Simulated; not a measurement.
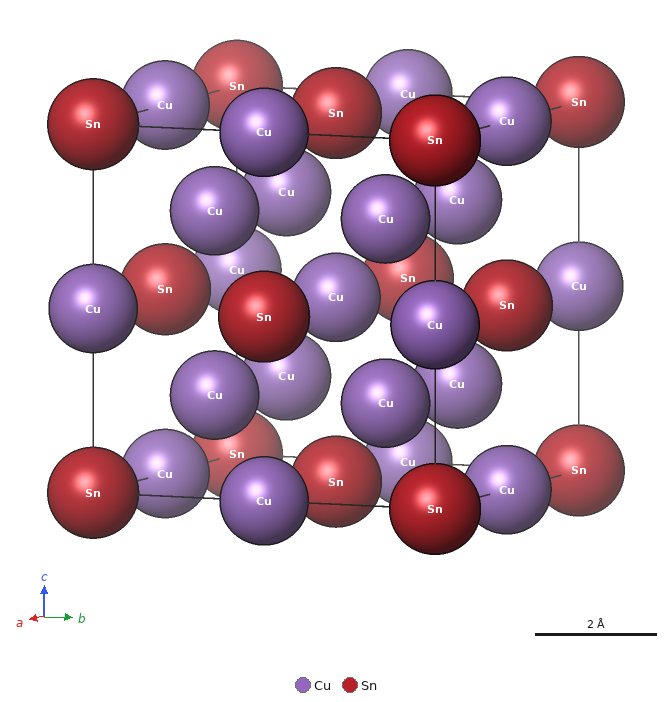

Fig. 1: The structure as given in the input (spheres-only view of the cell 4 times as large as that of the calculation, set on its symmetry axes, seen slightly off an axis). An atom can appear more than once, as a periodic image.

Single-point calculation of Cu3Sn

The run: single-point calculation of Cu3Sn (Fm-3m, 4 atoms in the cell). Method and program: DFT, PBE, plane waves, PAW, no spin polarisation.

The structure derives from a Materials Project entry.

### The input
```yaml
crystal:
  lattice:
    - [0.0, 3.0830255029, 3.0830255029]
    - [3.0830255029, 0.0, 3.0830255029]
    - [3.0830255029, 3.0830255029, 0.0]
  atoms:
    - { symbol: Cu, position: [0.5, 0.5, 0.5] }
    - { symbol: Cu, position: [0.75, 0.75, 0.75] }
    - { symbol: Cu, position: [0.25, 0.25, 0.25] }
    - { symbol: Sn, position: [0.0, 0.0, 0.0] }
basis:
  ecutwfc: 420
  ecutrho_ratio: 6
kpoints:
  mp_grid: { grid: [10, 10, 10] }
hamiltonian:
  xc: pbe
scf:
  occupations: { method: gaussian, width: 0.05 }
output:
  forces: true
  stress: true
  write_density: true
  write_potential: true
  elf: true
  volumetric_format: npy
accuracy: high
```

Hardware: 4 threads of Arm Neoverse V1, 24 GiB of memory available, shared host.

Launch command:
```bash
dft run input.yaml --threads 4 --pin off --max-ram 9216MiB --backend cpu --events-out ev --progress --plain --runs-dir out
```

### The program's output
```
Engine: dft, aarch64-unknown-linux-gnu
Pseudopotentials: kind: paw
Pseudopotential: Cu, paw, valence charge 19, recommended cutoff 420 eV (normal), Cu.paw
Pseudopotential: Sn, paw, valence charge 14, recommended cutoff 420 eV (normal), Sn.paw
Functional definition: PBE
  parameter kappa = 0.804
  parameter beta = 0.06672455060314922
  exchange = pbe_x(kappa = kappa, mu = beta*pi^2/3)
  correlation = pbe_c(beta = beta)
Crystal: 4 atoms, lattice volume = 58.609 Å³
Basis set: ecut = 420 eV, 1139 PW (Γ), exchange–correlation on 90×90×90 points (8 copies of the dense FFT grid, shifted against one another)
Bands: 43, of which v1, the nominal top of the filled ones, is band 36 counted from 1 (35 counted from 0)
Symmetry: 48 space group operations
Space group: Fm-3m (ITA 225), of the structure as read, at distance tolerance 3.9e-5 Å
k-points: 47 of 1000
Non-local potential: Cu, projectors of the file, l = 0: 3, l = 1: 2, l = 2: 3, l = 3: 1
Non-local potential: Sn, projectors of the file, l = 0: 2, l = 1: 2, l = 2: 2, l = 3: 2
PAW form: soft (Blöchl's): semilocal exchange-correlation on the pseudo side does not see the compensation charge
PAW one-centre angular grid: Cu, 590 points (default); XC on 64 Gauss nodes
PAW one-centre angular grid: Sn, 590 points (default); XC on 64 Gauss nodes
Initial density: superposition of atomic densities (neutral atoms: chi_scale 0, normalization atom), corrected by the library's trained network
Initial wavefunctions: pseudopotential atomic-orbital guess
Functional: x = pbe(κ = 0.804, μ = 0.2195149727645171), c = pbe(β = 0.06672455060314922)
SCF iter   1: F=—  HF=-25899.458482 eV  |F-HF|=—  |Δ(HF+E_count)|=         —  Δρ=3.08e-3  dr2=3.70e-3  ethr=1.77e-3  ⟨swp⟩=6.4  Hψ=7545  notcnv=0  defer=4
preconditioner: auto → none  [insulator: Δε(μ)=0.100 eV  Ē_g=12.862 eV  σ=0.050 eV  W_gap=0.71  n_scr=14 (ndim 8)  ℏωp=33.3 eV  f_vac=0.000  D(μ)=1.12/eV (n_scr^D=8)  ε∞_Penn≈7.7]
SCF iter   2: F=—  HF=-25899.457942 eV  |F-HF|=—  |Δ(HF+E_count)|=   5.40e-4  Δρ=6.72e-4  dr2=1.11e-4  ethr=5.21e-6  ⟨swp⟩=2.0  Hψ=3351  notcnv=0  defer=31
SCF iter   3: F=—  HF=-25899.457967 eV  |F-HF|=—  |Δ(HF+E_count)|=   2.50e-5  Δρ=4.12e-4  dr2=5.49e-5  ethr=1.57e-7  ⟨swp⟩=2.0  Hψ=3481  notcnv=0  defer=31
SCF iter   4: F=—  HF=-25899.457975 eV  |F-HF|=—  |Δ(HF+E_count)|=   8.31e-6  Δρ=5.49e-5  dr2=7.25e-7  ethr=7.73e-8  ⟨swp⟩=2.0  Hψ=2557  notcnv=0  defer=31
SCF iter   5: F=—  HF=-25899.457975 eV  |F-HF|=—  |Δ(HF+E_count)|=   2.35e-8  Δρ=1.99e-5  dr2=1.42e-7  ethr=1.02e-9  ⟨swp⟩=2.0  Hψ=3566  notcnv=0  defer=31
iter 6 met the thresholds in force, and the SCF goes on for the forces or the stress (scf.convergence.dr2_threshold)
SCF iter   6: F=-25899.457975 eV  HF=-25899.457975 eV  |F-HF|=5.28e-10  |Δ(HF+E_count)|=   2.46e-8  Δρ=1.68e-6  dr2=9.45e-10  ethr=1.41e-10  ⟨swp⟩=11.4  Hψ=13603  notcnv=0
SCF iter   7: F=—  HF=-25899.457975 eV  |F-HF|=—  |Δ(HF+E_count)|=  6.18e-11  Δρ=4.92e-7  dr2=5.65e-11  ethr=1.00e-12  ⟨swp⟩=6.6  Hψ=9854  notcnv=0
SCF iter   8: F=-25899.457975 eV  HF=-25899.457975 eV  |F-HF|=0.00e0  |Δ(HF+E_count)|=  7.28e-12  Δρ=1.36e-7  dr2=4.75e-12  ethr=1.00e-12  ⟨swp⟩=5.9  Hψ=8905  notcnv=0
SCF 1 converged in 8 iterations: F = -25899.457975 eV  dr2 = 4.75e-12
  greatest PAW one-centre occupation: 1.000 electrons in one spin orbital (limit 2), on the Cu atom at site 0 (counted from 0), in its partial waves of l = 0
```

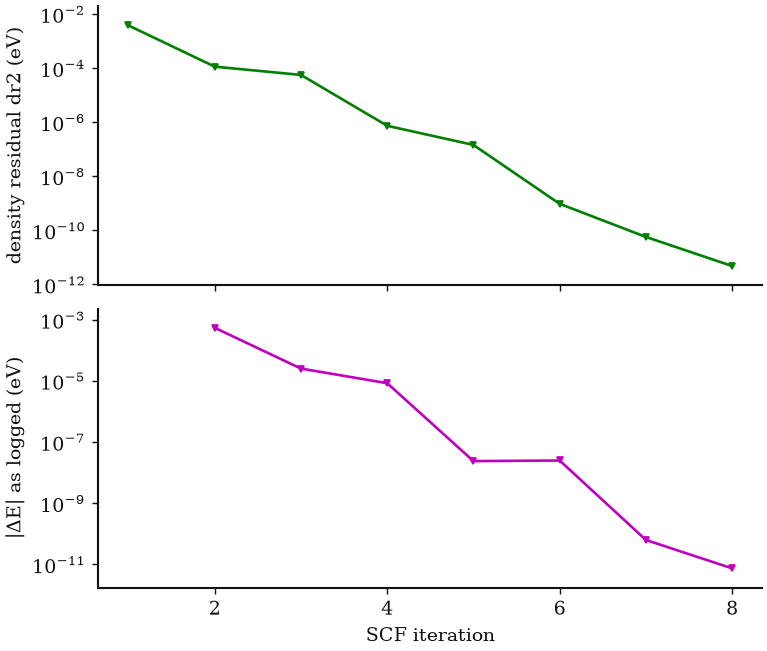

Fig. 2: Convergence of the self-consistent field: density residual dr2 and size of the energy change against the SCF iteration. The residual falls at every step.

```
SCF converged after 8 iterations
Free energy (F): -25899.457975 eV
Harris-Foulkes:  -25899.457975 eV  (|F-HF|=0.00e0)
Internal energy: -25899.456572 eV  (E = F + TS)
E sigma→0 (E₀):  -25899.457274 eV
Entropy (-TS):   -0.001403 eV (-0.351 meV/atom)
Fermi energy:    15.769307 eV
--- Per-component energies (eV) ---
  E_band       = -1177.744235
  E_kinetic    = 1087.889201
  E_local      = -13876.506088  (includes V_loc(G=0)·N_el)
  E_nonlocal   = 1149.992110
  E_hartree    = 6319.056857
  E_xc         = -649.180695
  E_vxc        = -440.439222  (∫ρ·V_xc dr)
  E_paw        = -9139.448505  (= ΣΔE_a)
  E_vpaw       = -1736.794121  (= ΣTr[D̂ρ^β])
  E_aug_tail   = 0.000438  (compensation charges beyond the density's cutoff)
  E_ewald      = -10791.259890
  E_smearing   = -0.001403  (= −TS)
  E_closure    = -0.000000  (closes the sum)
  Σ components = -25899.457975   (vs F -25899.457975, Δ=0.00e0)
--- Forces (eV/Å), atoms counted from 1 ---
  atom   1  Cu     0.00000000     0.00000000    -0.00000000
  atom   2  Cu     0.00000000     0.00000000     0.00000000
  atom   3  Cu     0.00000000     0.00000000    -0.00000000
  atom   4  Sn    -0.00000000     0.00000000    -0.00000000
  max |Σ_I F_I| component: 4.63e-18 eV/Å
--- Stress (GPa, compression-positive) ---
        0.178136       0.000000       0.000000
        0.000000       0.178136      -0.000000
       -0.000000      -0.000000       0.178136
  P = ⅓ Tr σ = 0.1781 GPa (1.781 kbar)
--- Band table (eV; the first three rows and the last of 47) ---
  k-point 0: bands = ["-97.3754", "-97.3746", "-96.9465", "-54.7576", "-54.7576", "-54.7576", "-54.7535", "-54.7535", "-54.7535", "-54.3304", "-54.3304", "-54.3304", "-5.9406", "-5.9406", "-5.9406", "-5.8937", "-5.8937", "4.4932", "11.2276", "11.2276", "11.2276", "11.5347", "11.5347", "12.2350", "12.2350", "12.2350", "12.9994", "12.9994", "12.9994", "13.0271", "13.0271", "13.2508", "13.2508", "17.1514", "17.9940", "17.9940", "17.9940", "19.1384", "19.1384", "19.1384", "19.7539", "20.8727", "20.8727"]
  k-point 1: bands = ["-97.3754", "-97.3747", "-96.9465", "-54.7576", "-54.7575", "-54.7575", "-54.7536", "-54.7536", "-54.7535", "-54.3304", "-54.3304", "-54.3304", "-5.9406", "-5.9398", "-5.9398", "-5.8935", "-5.8935", "4.6110", "11.1179", "11.2176", "11.2176", "11.5879", "11.5879", "12.2212", "12.2212", "12.2381", "12.8784", "12.8977", "12.8977", "13.0989", "13.0989", "13.2421", "13.2421", "16.2947", "17.7097", "17.7097", "17.7492", "19.2967", "19.4252", "19.4252", "20.3373", "20.7861", "20.7861"]
  k-point 2: bands = ["-97.3753", "-97.3748", "-96.9465", "-54.7574", "-54.7572", "-54.7572", "-54.7539", "-54.7539", "-54.7537", "-54.3305", "-54.3304", "-54.3304", "-5.9406", "-5.9377", "-5.9377", "-5.8928", "-5.8928", "4.9587", "10.7519", "11.2135", "11.2135", "11.7082", "11.7082", "12.1807", "12.1864", "12.1864", "12.6112", "12.7606", "12.7606", "13.1421", "13.1421", "13.2307", "13.2307", "15.0435", "17.3261", "17.3261", "17.4307", "19.3075", "19.3075", "19.7738", "20.4492", "21.2906", "21.2906"]
  k-point 46: bands = ["-97.3751", "-97.3750", "-96.9465", "-54.7589", "-54.7582", "-54.7566", "-54.7548", "-54.7526", "-54.7524", "-54.3306", "-54.3304", "-54.3302", "-5.9420", "-5.9332", "-5.9232", "-5.8980", "-5.8865", "7.3743", "9.6779", "10.3208", "10.7700", "11.7760", "11.9649", "12.0789", "12.1014", "12.2327", "12.2920", "12.5976", "12.6192", "13.1174", "13.1719", "13.2024", "13.2682", "13.3833", "13.3872", "13.4066", "18.5370", "19.2032", "20.7446", "21.3480", "25.6522", "26.2026", "26.5031"]
```

### File rho_z.tsv
```
# z_ang	rho[e/angstrom^3]
# format = dft-planar-average/11
# lattice	0.000000000	3.083025503	3.083025503
# lattice	3.083025503	0.000000000	3.083025503
# lattice	3.083025503	3.083025503	0.000000000
# sites	4
# site	29	3.083025503	3.083025503	3.083025503
# site	29	4.624538254	4.624538254	4.624538254
# site	29	1.541512751	1.541512751	1.541512751
# site	50	0.000000000	0.000000000	0.000000000
0.000000	9.335470e-1
0.096890	9.201327e-1
0.193780	8.846809e-1
0.290670	8.408545e-1
0.387561	8.091912e-1
0.484451	8.140805e-1
0.581341	8.792869e-1
0.678231	1.020216e0
0.775121	1.231864e0
0.872011	1.477256e0
0.968901	1.688875e0
1.065792	1.793173e0
1.162682	1.749097e0
1.259572	1.572913e0
1.356462	1.329252e0
1.453352	1.097596e0
1.550242	9.411041e-1
1.647132	8.944498e-1
1.744023	9.662472e-1
1.840913	1.141737e0
1.937803	1.379050e0
2.034693	1.608587e0
2.131583	1.750676e0
2.228473	1.750676e0
2.325363	1.608587e0
2.422254	1.379050e0
2.519144	1.141737e0
2.616034	9.662472e-1
2.712924	8.944498e-1
2.809814	9.411041e-1
2.906704	1.097596e0
3.003594	1.329252e0
3.100485	1.572913e0
3.197375	1.749097e0
3.294265	1.793173e0
3.391155	1.688875e0
3.488045	1.477256e0
3.584935	1.231864e0
3.681825	1.020216e0
3.778716	8.792869e-1
3.875606	8.140805e-1
3.972496	8.091912e-1
4.069386	8.408545e-1
4.166276	8.846809e-1
4.263166	9.201327e-1
```

### File v_z.tsv
```
# z_ang	v_es[eV]	v_tot[eV]
# format = dft-planar-average/11
# xc	pbe
# density_cutoff_ev	2520
# datasets	Cu=:simpson_from_first_knot:soft	Sn=:simpson_from_first_knot:soft
# lattice	0.000000000	3.083025503	3.083025503
# lattice	3.083025503	0.000000000	3.083025503
# lattice	3.083025503	3.083025503	0.000000000
# sites	4
# site	29	3.083025503	3.083025503	3.083025503
# site	29	4.624538254	4.624538254	4.624538254
# site	29	1.541512751	1.541512751	1.541512751
# site	50	0.000000000	0.000000000	0.000000000
0.000000	1.315785e1	4.151468e-1
0.096890	1.294678e1	2.197246e-1
0.193780	1.235529e1	-3.280026e-1
0.290670	1.148561e1	-1.126570e0
0.387561	1.046057e1	-2.047103e0
0.484451	9.413748e0	-2.956292e0
0.581341	8.474119e0	-3.736189e0
0.678231	7.741962e0	-4.298810e0
0.775121	7.275036e0	-4.599137e0
0.872011	7.084406e0	-4.644481e0
0.968901	7.132213e0	-4.490060e0
1.065792	7.323730e0	-4.234512e0
1.162682	7.541844e0	-3.983214e0
1.259572	7.696795e0	-3.808490e0
1.356462	7.755381e0	-3.731774e0
1.453352	7.751477e0	-3.715412e0
1.550242	7.762093e0	-3.682657e0
1.647132	7.852214e0	-3.569812e0
1.744023	8.040947e0	-3.355447e0
1.840913	8.306297e0	-3.053496e0
1.937803	8.596985e0	-2.712732e0
2.034693	8.852539e0	-2.407143e0
2.131583	9.005990e0	-2.223256e0
2.228473	9.005990e0	-2.223256e0
2.325363	8.852539e0	-2.407143e0
2.422254	8.596985e0	-2.712732e0
2.519144	8.306297e0	-3.053496e0
2.616034	8.040947e0	-3.355447e0
2.712924	7.852214e0	-3.569812e0
2.809814	7.762093e0	-3.682657e0
2.906704	7.751477e0	-3.715412e0
3.003594	7.755381e0	-3.731774e0
3.100485	7.696795e0	-3.808490e0
3.197375	7.541844e0	-3.983214e0
3.294265	7.323730e0	-4.234512e0
3.391155	7.132213e0	-4.490060e0
3.488045	7.084406e0	-4.644481e0
3.584935	7.275036e0	-4.599137e0
3.681825	7.741962e0	-4.298810e0
3.778716	8.474119e0	-3.736189e0
3.875606	9.413748e0	-2.956292e0
3.972496	1.046057e1	-2.047103e0
4.069386	1.148561e1	-1.126570e0
4.166276	1.235529e1	-3.280026e-1
4.263166	1.294678e1	2.197246e-1
```

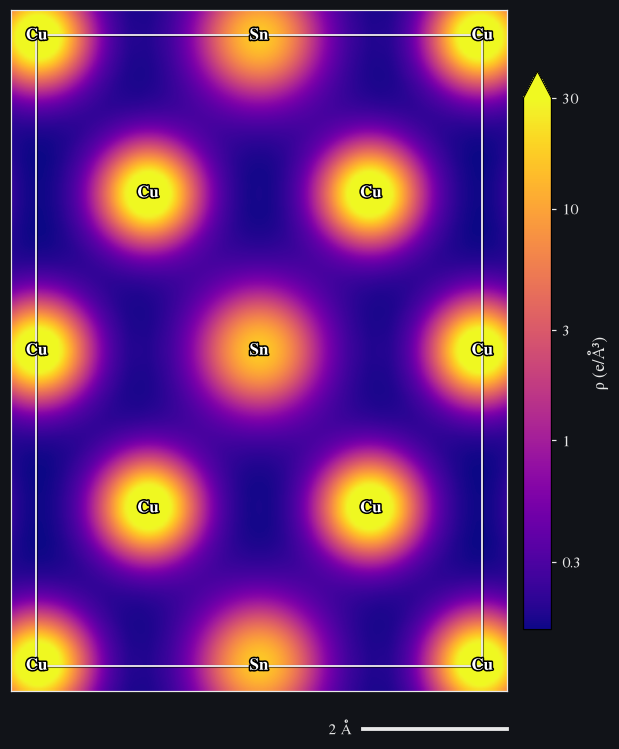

Fig. 3: Valence electron density on the (110) plane of the conventional cell. Cu–Cu (2.67 Å): ρ is about 0.22 e/Å³ halfway. Cu–Sn (2.67 Å): the density is about 0.29 e/Å³ at the midpoint. Away from the nuclei the density in this plane falls to 0.15 e/Å³ at its lowest. In a PAW calculation such maps are meaningful between the atoms, not at the nuclei.

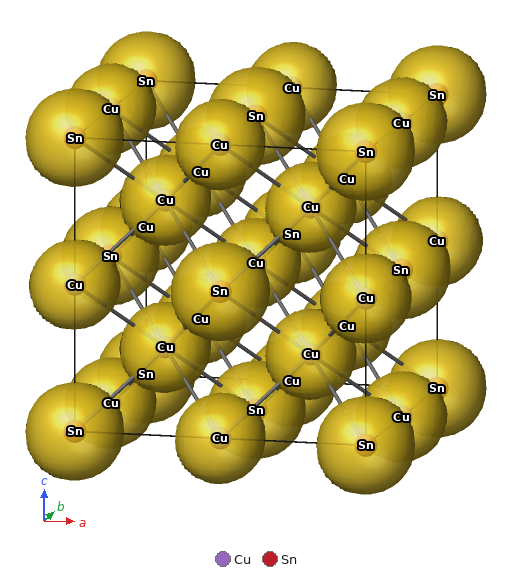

Fig. 4: Isosurface of the valence pseudo-density at 0.5 e/Å³ (yellow), seen slightly off an axis. Sticks mark near contacts. The outline is the cell set on symmetry axes. At this value the density breaks into separate islands; it holds about 85 % of the electrons treated as valence (semicore included). It is pinched off along the Cu–Cu (2.67 Å) and Cu–Sn (2.67 Å) contacts. On the grid the lowest density along these lines, outside the cores, is 0.22 e/Å³ (Cu–Cu, 2.67 Å) and 0.29 e/Å³ (Cu–Sn, 2.67 Å).

### Key numbers

```json
{"quantity": "outcome", "value": "converged"}
{"quantity": "space group (tolerance 0.01 Å)", "value": "Fm-3m (225)"}
{"quantity": "electrons treated", "value": "71"}
{"quantity": "free energy", "value": "−25899.4580 eV"}
{"quantity": "Fermi energy", "value": "15.769 eV"}
{"quantity": "pressure", "value": "0.18 GPa"}
{"quantity": "largest force (length of the vector)", "value": "under 0.001 eV/Å"}
{"quantity": "wall time", "value": "3.1 s (CPU time 12 s)"}
{"quantity": "peak memory", "value": "0.48 GiB"}
```

Settings chosen away from the usual ones: basis.ecutrho_ratio = 6, accuracy = "high".
